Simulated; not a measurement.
# Single-point calculation of VW

VW (2 atoms in the cell), computed with DFT, PBEsol, all-electron LAPW, scalar-relativistic, no spin polarisation.

The structure derives from a Materials Project entry. It belongs to a series of runs on one base structure; here: no spin polarisation, LAPW.

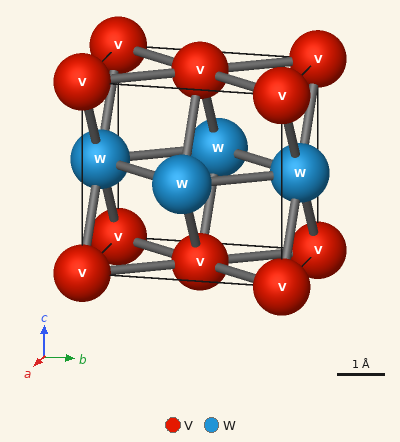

Figure 1. The structure as given in the input (ball-and-stick view of the cell 2 times as large as that of the calculation, set on its symmetry axes, seen slightly off an axis). Near neighbours in the crystal (not all of them lie inside the picture): V has 4 V at 2.70 Å and 4 W at 2.64 Å; W has 4 V at 2.64 Å and 4 W at 2.70 Å.

## Results in brief

```tsv
quantity	value
outcome	converged
space group (tolerance 0.01 Å)	Cmmm (65)
electrons in bands (core shells apart)	57
free energy	−464879.0972 eV
Fermi energy	23.122 eV
pressure	−5.58 GPa
electronic character	metal
largest force (length of the vector)	under 0.001 eV/Å
hardware	1 thread of Intel Xeon @ 2.80GHz (Skylake/Cascade Lake), 24 GiB of memory available, shared host
wall time	43 s
peak memory	0.68 GiB
```

## Notes

The run has no spin polarisation, so a magnetic state may lie lower. Spin–orbit coupling is left out, which matters for W. The cell is under a tension of 5.6 GPa at this level, so it is not at its equilibrium volume.

## Input file
```yaml
crystal:
  lattice:
    - [1.54504533, -2.2194217362, 0.0]
    - [1.54504533, 2.2194217362, 0.0]
    - [0.0, 0.0, 4.2714039101]
  atoms:
    - { symbol: V, position: [0.0, 0.0, 0.0] }
    - { symbol: W, position: [0.5, 0.5, 0.5] }
kpoints:
  mp_grid: { grid: [11, 11, 7] }
scf:
  occupations: { method: fermi_dirac, width: 0.03 }
  lower_state_search: "off"
hamiltonian:
  xc: pbesol
  pseudopotentials: { kind: all_electron, lapw: { basis_error: 0.001 } }
output:
  forces: true
  stress: true
  eigenvalues: false
  populations: true
  dos: { projected: true, de: 0.1, e_range: [-8, 5] }
```

Run as:
```bash
dft run input.yaml --threads 1 --pin off --max-ram 3072MiB --backend cpu --events-out ev --progress --plain --runs-dir out
```

## What the program printed
```
settings of this run that can trade accuracy for cost: output.eigenvalues: false. Do not mix this run's numbers with those of runs without the same settings; the input reference describes each key
V: projections on atomic orbitals take those of the free atom 1s2 2s2 2p6 3s2 3p6 3d3 4s2, of charge +0.00 (hamiltonian.pseudopotentials.projection_atoms)
W: projections on atomic orbitals take those of the free atom 1s2 2s2 2p6 3s2 3p6 3d10 4s2 4p6 4d10 4f14 5s2 5p6 5d4 6s2, of charge +0.00 (hamiltonian.pseudopotentials.projection_atoms)
LAPW: plane waves up to 8.821 Å⁻¹, error target 1.0e-3 eV per atom; small_component_spin mean_spin; V in spheres of 1.284 Å, 13 of its electrons in bands, Dirac shells []; W in spheres of 1.352 Å, 44 of its electrons in bands, Dirac shells [] (how accurate: hamiltonian.pseudopotentials.lapw.basis_error, Limitations)
Engine: dft, x86_64-unknown-linux-gnu
Pseudopotentials: kind: all_electron
Pseudopotential: V, LAPW, valence charge 13, lapw/all_electron/scalar/gaussian/V, Koelling and Harmon's equation, gaussian nucleus
Pseudopotential: W, LAPW, valence charge 44, lapw/all_electron/scalar/gaussian/W, Koelling and Harmon's equation, gaussian nucleus
Functional definition: PBEsol
  exchange = pbesol_x
  correlation = pbesol_c
Crystal: 2 atoms, lattice volume = 29.294 Å³
Basis set: ecut = 296.43205477747455 eV, 345 PW (Γ), exchange–correlation at level 2
Bands: 35, of which v1, the nominal top of the filled ones, is band 29 counted from 1 (28 counted from 0)
Symmetry: 8 space group operations
Space group: Cmmm (ITA 65), of the structure as read, at distance tolerance 3.1e-5 Å
k-points: 144 of 847
Non-local potential: V, projectors of the file, none
Non-local potential: W, projectors of the file, none
Initial density: superposition of atomic densities (chi_scale 0.1, normalization cell, long waves kept (reshape's long-wave potential 0.00 eV rms))
Initial wavefunctions: plane waves of lowest kinetic energy (no species holds an atomic orbital)
Functional: x = pbesol(κ = 0.804, μ = 0.12345679012345678), c = pbesol(β = 0.046)
iter 1 solved again at ethr=7.00e-4 eV; its pass at ethr=1.00e-1 eV (dr2=3.99e-1 eV) is discarded
SCF iter   1: F=—  HF=-464879.638005 eV  |F-HF|=—  |Δ(HF+E_count)|=         —  Δρ=3.68e-2  dr2=4.00e-1  ethr=7.00e-4  ⟨swp⟩=2.4  Hψ=30917  notcnv=0
preconditioner: auto → Kerker (q_TF=auto, 3.048 Å⁻¹)  [metal: Δε(μ)=0.002 eV  Ē_g=26.086 eV  σ=0.030 eV  W_gap=0.02  n_scr=18 (ndim 8)  ℏωp=41.7 eV  f_vac=0.000  D(μ)=1.74/eV (n_scr^D=22)]
SCF iter   2: F=—  HF=-464879.199967 eV  |F-HF|=—  |Δ(HF+E_count)|=   4.38e-1  Δρ=2.70e-2  dr2=5.92e-1  ethr=7.00e-4  ⟨swp⟩=2.1  Hψ=15849  notcnv=0
SCF iter   3: F=—  HF=-464879.209797 eV  |F-HF|=—  |Δ(HF+E_count)|=   9.83e-3  Δρ=2.47e-2  dr2=3.71e-1  ethr=7.00e-4  ⟨swp⟩=2.0  Hψ=15250  notcnv=0
SCF iter   4: F=—  HF=-464879.102355 eV  |F-HF|=—  |Δ(HF+E_count)|=   1.07e-1  Δρ=1.02e-2  dr2=5.69e-2  ethr=6.51e-4  ⟨swp⟩=2.0  Hψ=14693  notcnv=0
SCF iter   5: F=—  HF=-464879.097384 eV  |F-HF|=—  |Δ(HF+E_count)|=         —  Δρ=4.54e-3  dr2=7.07e-3  ethr=9.98e-5  ⟨swp⟩=2.0  Hψ=14935  notcnv=0
the basis was enlarged: its passes take 441.4 KiB over the memory plan, 1 of 1 planned eigensolver slots
SCF iter   6: F=—  HF=-464879.097350 eV  |F-HF|=—  |Δ(HF+E_count)|=   3.40e-5  Δρ=1.71e-3  dr2=2.03e-3  ethr=1.24e-5  ⟨swp⟩=2.0  Hψ=14926  notcnv=0
iter 7 solved again at ethr=9.08e-8 eV; its pass at ethr=3.57e-6 eV (dr2=5.18e-5 eV) is discarded
SCF iter   7: F=—  HF=-464879.097242 eV  |F-HF|=—  |Δ(HF+E_count)|=   1.08e-4  Δρ=4.35e-4  dr2=5.17e-5  ethr=9.08e-8  ⟨swp⟩=2.0  Hψ=25101  notcnv=0
SCF iter   8: F=—  HF=-464879.097226 eV  |F-HF|=—  |Δ(HF+E_count)|=   1.58e-5  Δρ=2.20e-4  dr2=2.87e-5  ethr=9.08e-8  ⟨swp⟩=2.0  Hψ=14926  notcnv=0
SCF iter   9: F=—  HF=-464879.097225 eV  |F-HF|=—  |Δ(HF+E_count)|=   1.64e-6  Δρ=1.16e-4  dr2=1.03e-5  ethr=5.04e-8  ⟨swp⟩=2.0  Hψ=14926  notcnv=0
SCF iter  10: F=-464879.097223 eV  HF=-464879.097223 eV  |F-HF|=5.08e-8  |Δ(HF+E_count)|=   1.39e-6  Δρ=1.41e-5  dr2=4.95e-8  ethr=1.80e-8  ⟨swp⟩=2.0  Hψ=14926  notcnv=0
SCF 1 converged in 10 iterations: F = -464879.097223 eV  dr2 = 4.95e-8
```

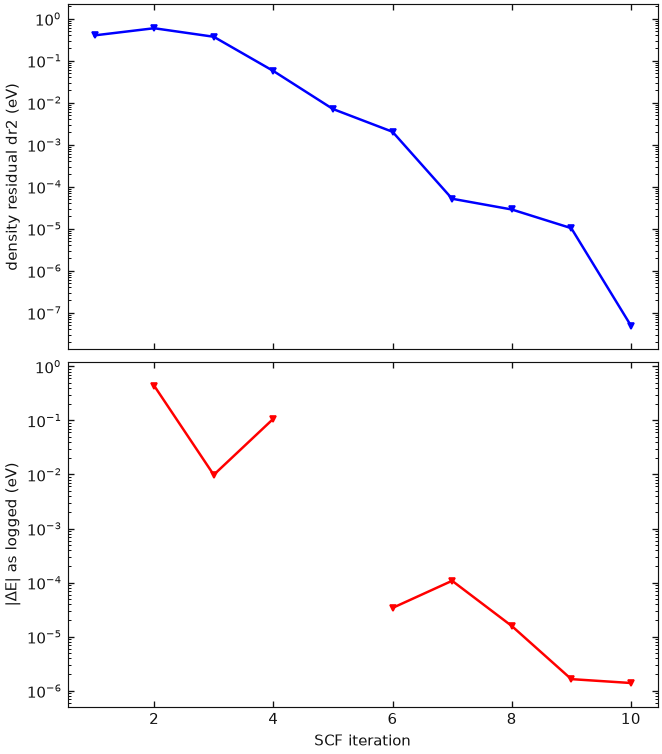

Figure 2. Convergence of the self-consistent field: density residual dr2 and size of the energy change against the SCF iteration. The residual falls almost steadily, with no more than small rises.

```
SCF converged after 10 iterations
Free energy (F): -464879.097223 eV
Harris-Foulkes:  -464879.097223 eV  (|F-HF|=5.08e-8)
Internal energy: -464879.091850 eV  (E = F + TS)
E sigma→0 (E₀):  -464879.094537 eV
Entropy (-TS):   -0.005373 eV (-2.686 meV/atom)
Fermi energy:    23.121982 eV
--- Per-component energies (eV) ---
  E_band       = -4635.411842
  E_kinetic    = 517770.020863
  E_xc         = -9912.559807
  E_electrostatic = -972736.552907  (all electrons and nuclei)
  E_smearing   = -0.005373  (= −TS)
  E_closure    = 0.000000  (closes the sum)
  E_atoms      = -464857.639173  (free atoms, spherical and without spin; not in F)
  Σ components = -464879.097223   (vs F -464879.097223, Δ=0.00e0)
  Basis errors (estimates in eV, not in F): energy 2.1e-4 per atom: plane waves 1.6e-4 (8.6e-5 summed), levels above the bands 1.2e-131, relativity 2.9e-8, radial functions 4.6e-5, core shells 1.6e-7; eigenvalues (radial functions only) 9.5e-7; not estimated: angular momenta, meshes, grids; target (lapw.basis_error) 1.0e-3; muffin-tin radii V 1.284 Å, W 1.352 Å
--- Forces (eV/Å), atoms counted from 1 ---
  atom   1  V      0.00000000     0.00000000     0.00000000
  atom   2  W     -0.00000000     0.00000000     0.00000000
  max |Σ_I F_I| component: 1.38e-30 eV/Å
--- Stress (GPa, compression-positive) ---
       -6.032473       0.000000       0.000000
        0.000000      -5.613932       0.000000
        0.000000       0.000000      -5.099162
  P = ⅓ Tr σ = -5.5819 GPa (-55.819 kbar)
--- Band table (eV; the first three rows and the last of 144) ---
  k-point 0: bands = ["-393.6738", "-393.6722", "-393.6687", "-208.9787", "-208.9771", "-208.9479", "-208.9439", "-208.9411", "-50.1310", "-40.3431", "-14.9532", "-14.2410", "-13.9793", "-13.8157", "-13.7782", "-13.7503", "-4.3490", "-4.3360", "-4.3281", "-4.3229", "-4.3172", "-4.3161", "-4.2686", "15.0500", "18.6394", "20.8482", "22.8391", "23.1004", "23.4299", "24.9569", "25.2606", "25.2780", "26.1456", "26.8347", "28.6535"]
  k-point 1: bands = ["-393.6738", "-393.6722", "-393.6687", "-208.9787", "-208.9771", "-208.9479", "-208.9439", "-208.9411", "-50.1309", "-40.3435", "-14.8991", "-14.2223", "-13.9792", "-13.8395", "-13.8355", "-13.7502", "-4.3491", "-4.3361", "-4.3281", "-4.3230", "-4.3174", "-4.3160", "-4.2687", "15.2531", "18.7012", "20.9151", "23.0391", "23.1141", "23.3221", "24.2823", "25.2612", "25.2794", "26.0088", "26.7874", "28.2158"]
  k-point 2: bands = ["-393.6738", "-393.6722", "-393.6687", "-208.9787", "-208.9771", "-208.9479", "-208.9439", "-208.9411", "-50.1307", "-40.3443", "-14.7464", "-14.1710", "-14.0081", "-13.9792", "-13.8894", "-13.7501", "-4.3491", "-4.3363", "-4.3281", "-4.3232", "-4.3178", "-4.3160", "-4.2691", "15.7888", "18.8068", "21.0892", "22.9925", "23.0578", "23.3087", "23.6178", "24.9965", "25.2239", "25.7140", "26.6849", "27.1602"]
  k-point 143: bands = ["-393.6738", "-393.6722", "-393.6687", "-208.9787", "-208.9771", "-208.9479", "-208.9438", "-208.9411", "-49.9929", "-40.2397", "-14.9959", "-14.5097", "-14.4768", "-14.3134", "-14.2859", "-14.1269", "-4.3478", "-4.3475", "-4.3383", "-4.3076", "-4.3044", "-4.3021", "-4.3010", "18.7435", "19.8070", "20.9794", "21.6419", "22.8882", "24.2194", "24.2431", "24.8096", "26.4199", "29.3497", "29.4167", "30.4839"]
--- Löwdin populations: 2 sites ---
  site symbol       q [e]
     0      V     22.7530
     1      W     74.0182
  spilling = 0.002359 (of n_electrons = 97.000000)
settings of this run that can trade accuracy for cost: output.eigenvalues: false. Do not mix this run's numbers with those of runs without the same settings; the input reference describes each key
```

## File populations.tsv
```
# site	symbol	l	j	q
# orbitals = lowdin
# n_electrons = 97.000000
# spilling = 0.002359
# projection_atom_V: 1s2 2s2 2p6 3s2 3p6 3d3 4s2
# projection_atom_W: 1s2 2s2 2p6 3s2 3p6 3d10 4s2 4p6 4d10 4f14 5s2 5p6 5d4 6s2
0	V	0_1S	-	1.999975
0	V	0_2S	-	1.998568
0	V	0_3S	-	1.963892
0	V	0_4S	-	0.809694
0	V	1_2P	-	5.999980
0	V	1_3P	-	5.992041
0	V	2_3D	-	3.988818
1	W	0_1S	-	1.999999
1	W	0_2S	-	1.999978
1	W	0_3S	-	1.999730
1	W	0_4S	-	1.997223
1	W	0_5S	-	1.957903
1	W	0_6S	-	0.939754
1	W	1_2P	-	6.000000
1	W	1_3P	-	5.999998
1	W	1_4P	-	5.999892
1	W	1_5P	-	5.985145
1	W	2_3D	-	9.999999
1	W	2_4D	-	9.999956
1	W	2_5D	-	5.139277
1	W	3_4F	-	13.999390
```

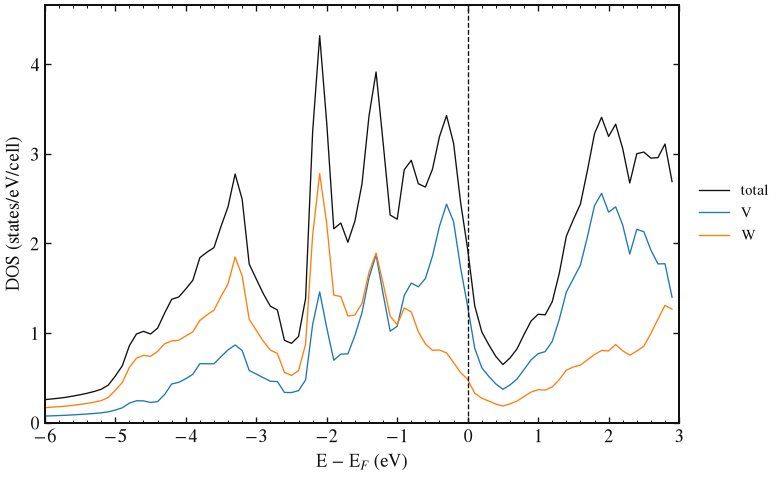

Figure 3. Density of states (projected on atomic shells), with energies from the Fermi level. There are states at the Fermi level: a metal at this level of theory.
